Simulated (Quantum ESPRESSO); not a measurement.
# PtS2 (P-3m1): zone-centre phonons

Aim: the zone-centre modes of PtS2 (P-3m1).

Program: Quantum ESPRESSO 8.0 development, patched. Level of theory: DFT LDA, scalar-relativistic, plane waves, PseudoDojo norm-conserving pseudopotentials. Results are calculated unless marked as measured.

## 1. The starting structure

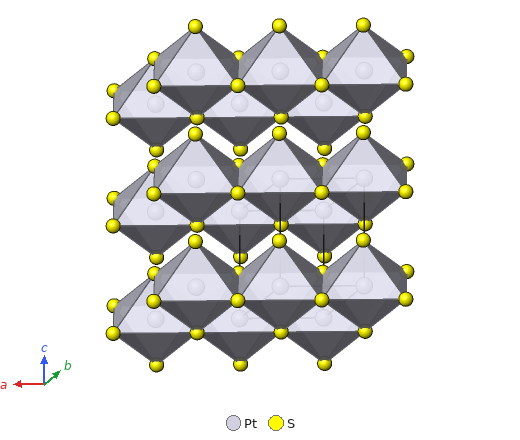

The cell as given, from a free direction (platinum light grey, sulfur yellow). 2×1×2 cells are drawn. Some periodic images of atoms are drawn too.

## 2. A first look

Before anything dear is run, a loose run with smearing shows whether this is a metal and how far the cell is from rest.

The input, probe.in:

```
&CONTROL
  calculation = 'scf'
  prefix      = 'x'
  outdir      = './tmp'
  pseudo_dir  = './pseudo'
  tprnfor     = .true.
  tstress     = .true.
  verbosity   = 'high'
/
&SYSTEM
  ibrav       = 4
  celldm(1)   = 6.6956776
  celldm(3)   = 1.42210431
  nat         = 3
  ntyp        = 2
  ecutwfc     = 84.0
  occupations = 'smearing'
  smearing    = 'gaussian'
  degauss     = 0.01
/
&ELECTRONS
  conv_thr         = 1.0d-07
  mixing_beta      = 0.7
  electron_maxstep = 100
/
ATOMIC_SPECIES
 Pt    195.0840  Pt.upf
 S      32.0600  S.upf
ATOMIC_POSITIONS crystal
 Pt     0.000000000   0.000000000   0.000000000
 S      0.333333330   0.666666670   0.227000000
 S      0.666666670   0.333333330   0.773000000
K_POINTS automatic
 6 6 4 0 0 0
```

Started as:

```
$ OMP_NUM_THREADS=1 mpirun -n 4 pw.x -nk 4 -in probe.in > probe.out
```

Output:

```text
[banners, grids, parts of the stress and lines that vanish by symmetry left out]
Program PWSCF v.8.0dev
     bravais-lattice index     =            4
     lattice parameter (alat)  =       6.6957  a.u.
[...]
kinetic-energy cutoff     =      84.0000  Ry
     charge density cutoff     =     336.0000  Ry
     scf convergence threshold =      1.0E-07
[...]
Exchange-correlation= SLA-PW-NOGX-NOGC
                           (   1   4   0   0   0   0   0)
[...]
12 Sym. Ops., with inversion, found
[...]
(     0          1          0      )
                  (     0          0          1      )
[...]
(  0.0000000  1.0000000  0.0000000 )
                  (  0.0000000  0.0000000  1.0000000 )
[...]
(    -1         -1          0      )
                  (     0          0         -1      )
[...]
(    -1          0          0      )
                  (     0          0          1      )
[...]
( -0.8660254 -0.5000000  0.0000000 )
                  (  0.0000000  0.0000000  1.0000000 )
[...]
number of k points=    24  Gaussian smearing, width (Ry)=  0.0100
[...]
End of self-consistent calculation
[...]
the Fermi energy is    11.2090 ev
!    total energy              =    -305.69993197 Ry
[...]
convergence has been achieved in   9 iterations
[...]
atom    1 type  1   force =     0.00000000    0.00000000    0.00000000
     atom    2 type  2   force =     0.00000000   -0.00000000    0.03076057
     atom    3 type  2   force =    -0.00000000   -0.00000000   -0.03076057
[...]
Total force =     0.043502     Total SCF correction =     0.000277
[...]
total   stress  (Ry/bohr**3)                   (kbar)     P=       33.74
[...]
XML data file, charge density, pseudopotentials, collected wavefunctions

   JOB DONE.
```

Wall time 9 s (4 MPI ranks of Arm Neoverse V2, shared host).

This step gave:

```
volume per atom   : 18.26 Å³
pressure          : 3.374 GPa
gap on the k-mesh : 0.8537 eV
```

A gap of 0.85 eV opens on this mesh, so the crystal is taken as an insulator; the start stands at 3.4 GPa.

## 3. Relaxation

The relaxation runs at a cutoff a fifth above that of the response, since stress converges more slowly with the basis than frequencies do. Forces and stress are brought to rest with tight thresholds.

The input, relax.in:

```
&CONTROL
  calculation   = 'vc-relax'
  prefix        = 'x'
  outdir        = './tmp'
  pseudo_dir    = './pseudo'
  tprnfor       = .true.
  tstress       = .true.
  forc_conv_thr = 2.0d-05
  etot_conv_thr = 1.0d-07
  nstep         = 40
/
&SYSTEM
  ibrav       = 4
  celldm(1)   = 6.6956776
  celldm(3)   = 1.42210431
  nat         = 3
  ntyp        = 2
  ecutwfc     = 101
  occupations = 'fixed'
  nbnd        = 17
/
&ELECTRONS
  conv_thr         = 1.0d-11
  mixing_beta      = 0.7
  electron_maxstep = 100
/
&IONS
/
&CELL
  press_conv_thr = 0.2
/
ATOMIC_SPECIES
 Pt    195.0840  Pt.upf
 S      32.0600  S.upf
ATOMIC_POSITIONS crystal
 Pt     0.000000000   0.000000000   0.000000000
 S      0.333333330   0.666666670   0.227000000
 S      0.666666670   0.333333330   0.773000000
K_POINTS automatic
 9 9 6 0 0 0
```

Started as:

```
$ OMP_NUM_THREADS=1 mpirun -n 4 pw.x -nk 4 -in relax.in > relax.out
```

Output:

```text
[banners, grids, parts of the stress and lines that vanish by symmetry left out]
[banner, memory and clock lines left out]
Program PWSCF v.8.0dev

[...]
kinetic-energy cutoff     =     101.0000  Ry
     charge density cutoff     =     404.0000  Ry
     scf convergence threshold =      1.0E-11
[...]
energy convergence thresh.=      1.0E-07
     force convergence thresh. =      2.0E-05
     press convergence thresh. =      2.0E-01
     Exchange-correlation= SLA-PW-NOGX-NOGC
                           (   1   4   0   0   0   0   0)
[...]
12 Sym. Ops., with inversion, found
[...]
number of k points=    62
[...]
End of self-consistent calculation
[...]
highest occupied, lowest unoccupied level (ev):    10.7955   11.6595
!    total energy              =    -305.70022488 Ry
[...]
convergence has been achieved in  12 iterations
[...]
atom    1 type  1   force =     0.00000000    0.00000000    0.00000000
     atom    2 type  2   force =     0.00000000    0.00000000    0.03065130
     atom    3 type  2   force =     0.00000000    0.00000000   -0.03065130
     Total force =     0.043347     Total SCF correction =     0.000008
[...]
total   stress  (Ry/bohr**3)                   (kbar)     P=       33.60
[...]
number of bfgs steps    =   0
[...]
CELL_PARAMETERS (alat=  6.69567760)
[...]
ATOMIC_POSITIONS (crystal)
Pt               0.0000000000        0.0000000000        0.0000000000
S                0.3333333300        0.6666666700        0.2302190147
S                0.6666666700        0.3333333300        0.7697809853
[...]
New effective cutoffs (rho, wfc):  399.34   99.90
[...]
End of self-consistent calculation
[...]
highest occupied, lowest unoccupied level (ev):    10.4634   11.2921
!    total energy              =    -305.70210621 Ry
[...]
convergence has been achieved in   8 iterations
[...]
atom    1 type  1   force =     0.00000000    0.00000000    0.00000000
     atom    2 type  2   force =     0.00000000    0.00000000    0.01240930
     atom    3 type  2   force =    -0.00000000    0.00000000   -0.01240930
     Total force =     0.017549     Total SCF correction =     0.000001
[...]
total   stress  (Ry/bohr**3)                   (kbar)     P=       -6.56
[...]
number of bfgs steps    =   1
[...]
CELL_PARAMETERS (alat=  6.69567760)
[...]
ATOMIC_POSITIONS (crystal)
Pt               0.0000000000        0.0000000000        0.0000000000
[...]
New effective cutoffs (rho, wfc):  400.10  100.05
[...]
End of self-consistent calculation
[...]
highest occupied, lowest unoccupied level (ev):    10.4898   11.3122
!    total energy              =    -305.70255045 Ry
[...]
convergence has been achieved in   8 iterations
[...]
atom    1 type  1   force =     0.00000000   -0.00000000    0.00000000
     atom    2 type  2   force =     0.00000000    0.00000000    0.00816459
     atom    3 type  2   force =     0.00000000    0.00000000   -0.00816459
     Total force =     0.011546     Total SCF correction =     0.000007
[...]
total   stress  (Ry/bohr**3)                   (kbar)     P=      -11.19
[...]
number of bfgs steps    =   2
[...]
CELL_PARAMETERS (alat=  6.69567760)
[...]
ATOMIC_POSITIONS (crystal)
[...]
number of bfgs steps    =  12
[...]
highest occupied, lowest unoccupied level (ev):    13.1631   13.1577
[...]
!    total energy              =    -305.70691105 Ry
[...]
convergence has been achieved in   8 iterations
[...]
Total force =     0.000095     Total SCF correction =     0.000001
[...]
total   stress  (Ry/bohr**3)                   (kbar)     P=        1.50
[...]
number of bfgs steps    =  13
[...]
highest occupied, lowest unoccupied level (ev):    13.1647   13.1485
[...]
!    total energy              =    -305.70691642 Ry
[...]
convergence has been achieved in   7 iterations
[...]
Total force =     0.000093     Total SCF correction =     0.000000
[...]
total   stress  (Ry/bohr**3)                   (kbar)     P=        0.06
[...]
number of bfgs steps    =  14
[...]
New effective cutoffs (rho, wfc):  491.51  123.77
[...]
highest occupied, lowest unoccupied level (ev):    13.1708   13.1515
[...]
!    total energy              =    -305.70691649 Ry
[...]
convergence has been achieved in   7 iterations
[...]
atom    2 type  2   force =    -0.00000000    0.00000000    0.00002576
     atom    3 type  2   force =     0.00000000   -0.00000000   -0.00002576
     Total force =     0.000036     Total SCF correction =     0.000000
[...]
total   stress  (Ry/bohr**3)                   (kbar)     P=        0.02
[...]
number of bfgs steps    =  15
[...]
CELL_PARAMETERS (alat=  6.69567760)
[...]
ATOMIC_POSITIONS (crystal)
[...]
New effective cutoffs (rho, wfc):  491.55  123.78
[...]
End of self-consistent calculation
[...]
highest occupied, lowest unoccupied level (ev):    13.1720   13.1522
[...]
!    total energy              =    -305.70691649 Ry
[...]
convergence has been achieved in   6 iterations
[...]
atom    1 type  1   force =     0.00000000    0.00000000    0.00000000
     atom    2 type  2   force =     0.00000000    0.00000000    0.00000715
     atom    3 type  2   force =     0.00000000    0.00000000   -0.00000715
     Total force =     0.000010     Total SCF correction =     0.000000
[...]
total   stress  (Ry/bohr**3)                   (kbar)     P=        0.01
[...]
bfgs converged in  17 scf cycles and  16 bfgs steps
[...]
End of BFGS Geometry Optimization
     Final enthalpy           =    -305.7069164949 Ry
     File ./tmp/x.bfgs deleted, as requested
[...]
CELL_PARAMETERS (alat=  6.69567760)
[...]
ATOMIC_POSITIONS (crystal)
[...]
S                0.3333333300        0.6666666700        0.2610419296
S                0.6666666700        0.3333333300        0.7389580704
[...]
Final scf calculation at the relaxed structure.
[...]
kinetic-energy cutoff     =     101.0000  Ry
     charge density cutoff     =     404.0000  Ry
     scf convergence threshold =      1.0E-13
[...]
press convergence thresh. =      2.0E-01
     Exchange-correlation= SLA-PW-NOGX-NOGC
                           (   1   4   0   0   0   0   0)
[...]
12 Sym. Ops., with inversion, found
[...]
number of k points=    62
[...]
End of self-consistent calculation
[...]
highest occupied, lowest unoccupied level (ev):    13.1720   13.1522
[...]
!    total energy              =    -305.70690162 Ry
[...]
convergence has been achieved in  16 iterations
[...]
atom    1 type  1   force =     0.00000000    0.00000000    0.00000000
     atom    2 type  2   force =     0.00000000    0.00000000    0.00000873
     atom    3 type  2   force =    -0.00000000   -0.00000000   -0.00000873
     Total force =     0.000012     Total SCF correction =     0.000000
[...]
total   stress  (Ry/bohr**3)                   (kbar)     P=       -0.02
[...]
XML data file, charge density, pseudopotentials, collected wavefunctions
```

The job ended after 8.1 min (4 MPI ranks; 32 min of CPU time).

Relaxation path:

```tsv
step	energy less that of the first step (eV)	largest force (eV/Å)	volume (Å³)
1	0.0000	0.7881	54.78
2	-0.0256	0.3191	55.73
3	-0.0316	0.2099	55.63
4	-0.0375	0.1352	55.35
5	-0.0441	0.0580	54.79
6	-0.0493	0.0160	53.88
7	-0.0524	0.0281	53.38
8	-0.0559	0.0315	52.94
9	-0.0614	0.0321	52.35
10	-0.0694	0.0292	51.53
11	-0.0795	0.0233	50.38
12	-0.0854	0.0252	48.88
13	-0.0892	0.0091	49.58
14	-0.0910	0.0017	49.89
15	-0.0910	0.0017	49.90
16	-0.0910	0.0007	49.89
17	-0.0910	0.0002	49.89
18	-0.0908	0.0002	49.89
```

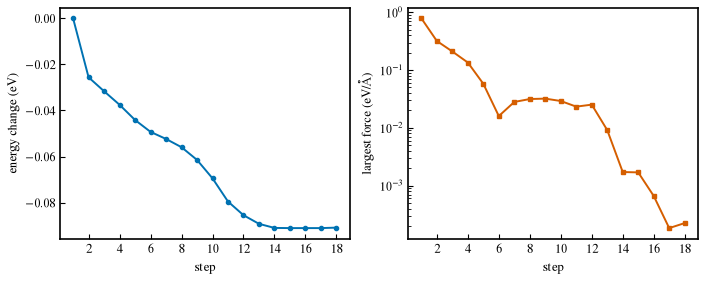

Energy and largest force along the relaxation.

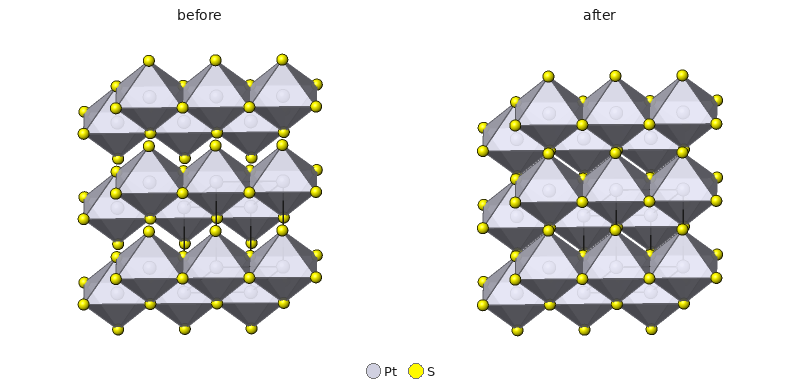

Before and after, at one scale.

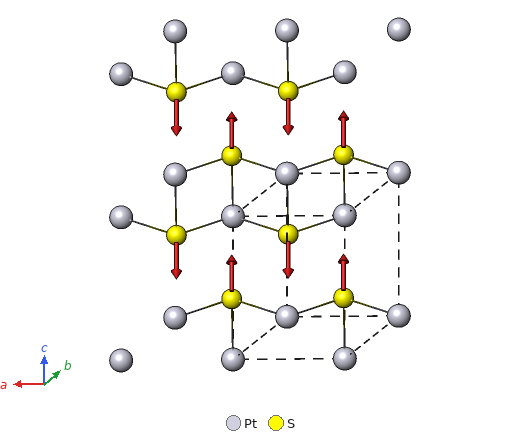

Displacements in the relaxation, exaggerated, measured against the changing cell; the longest in the cell stands for 0.15 Å. Bonds to atoms that aren't drawn are left out. 2×1×2 cells are drawn. Some periodic images of atoms are drawn too.

```tsv
conventional cell, symmetrised	before	after	change
a (Å)	3.543	3.559	+0.4 %
b (Å)	3.543	3.559	+0.4 %
c (Å)	5.039	4.548	-9.7 %
volume (Å³/atom)	18.26	16.63	-8.9 %
```

The atoms that moved most (Å, as changes of fractional coordinates times the final cell):

```tsv
atom	dx	dy	dz	length
S3	0.000	0.000	-0.155	0.155
S2	0.000	0.000	0.155	0.155
```

The relaxed structure:

```xyz
3
Lattice="3.5590 0.0000 0.0000 -1.7795 3.0822 0.0000 0.0000 0.0000 4.5477" Properties=species:S:1:pos:R:3 pbc="T T T"
Pt    0.0000    0.0000    0.0000
S     0.0000    2.0548    1.1871
S     1.7795    1.0274    3.3606
```

The last row of the table of steps is pw.x's closing run on a basis chosen anew for the final cell, so its energy can jump.

Read from the output:

| Property | Result |
| --- | --- |
| volume per atom | 16.63 Å³ |
| pressure | -0.002333 GPa |
| gap on the k-mesh | 0 eV |

The volume changes by -8.9 % from the cell with which this run began.

## 4. Ground state

The response is built on this ground state, so it is converged far tighter than an energy would need. Occupations are smeared.

The input, scf.in:

```
&CONTROL
  calculation = 'scf'
  prefix      = 'x'
  outdir      = './tmp'
  pseudo_dir  = './pseudo'
  tprnfor     = .true.
  tstress     = .true.
/
&SYSTEM
  ibrav       = 4
  celldm(1)   = 6.72551153
  celldm(3)   = 1.27781324
  nat         = 3
  ntyp        = 2
  ecutwfc     = 84.0
  occupations = 'smearing'
  smearing    = 'gaussian'
  degauss     = 0.003
/
&ELECTRONS
  conv_thr         = 1.0d-12
  mixing_beta      = 0.7
  electron_maxstep = 100
/
ATOMIC_SPECIES
 Pt    195.0840  Pt.upf
 S      32.0600  S.upf
ATOMIC_POSITIONS crystal
 Pt     0.000000000   0.000000000   0.000000000
 S      0.333333333   0.666666667   0.261041930
 S      0.666666667   0.333333333   0.738958070
K_POINTS automatic
 15 15 10 0 0 0
```

Started as:

```
$ OMP_NUM_THREADS=1 mpirun -n 4 pw.x -nk 4 -in scf.in > scf.out
```

Output:

```text
[banners, grids, parts of the stress and lines that vanish by symmetry left out]
[banner, memory and clock lines left out]
Program PWSCF v.8.0dev

[...]
kinetic-energy cutoff     =      84.0000  Ry
     charge density cutoff     =     336.0000  Ry
     scf convergence threshold =      1.0E-12
[...]
Exchange-correlation= SLA-PW-NOGX-NOGC
                           (   1   4   0   0   0   0   0)
[...]
12 Sym. Ops., with inversion, found
[...]
number of k points=   238  Gaussian smearing, width (Ry)=  0.0030
[...]
c_bands: 1 eigenvalues not converged on the other pools
[...]
End of self-consistent calculation
[...]
the Fermi energy is    12.9865 ev
!    total energy              =    -305.70689411 Ry
[...]
convergence has been achieved in  13 iterations
[...]
atom    1 type  1   force =     0.00000000    0.00000000    0.00000000
     atom    2 type  2   force =    -0.00000000   -0.00000000    0.00048575
     atom    3 type  2   force =     0.00000000    0.00000000   -0.00048575
     Total force =     0.000687     Total SCF correction =     0.000001
[...]
total   stress  (Ry/bohr**3)                   (kbar)     P=       -0.10
[...]
XML data file, charge density, pseudopotentials, collected wavefunctions
```

Run time: 92 s. Hardware: 4 MPI ranks.

Read from the output:

```yaml
pressure: -0.01 GPa
```

The cell stands at -0.01 GPa, close enough for phonons.

(Part 1 of 2 ends here.)

[Host names and launcher messages were left out of these logs when they were recorded.]

[Logs are printed without paths, hosts, clocks, repeated set-up lines and the standing remarks that a program may print on its own settings, such as how far it seeks lower states.]

[Hosts, paths, dates, database ids (printed as entryN), source tags and the programs' standing remarks are cut or masked in the printed files.]
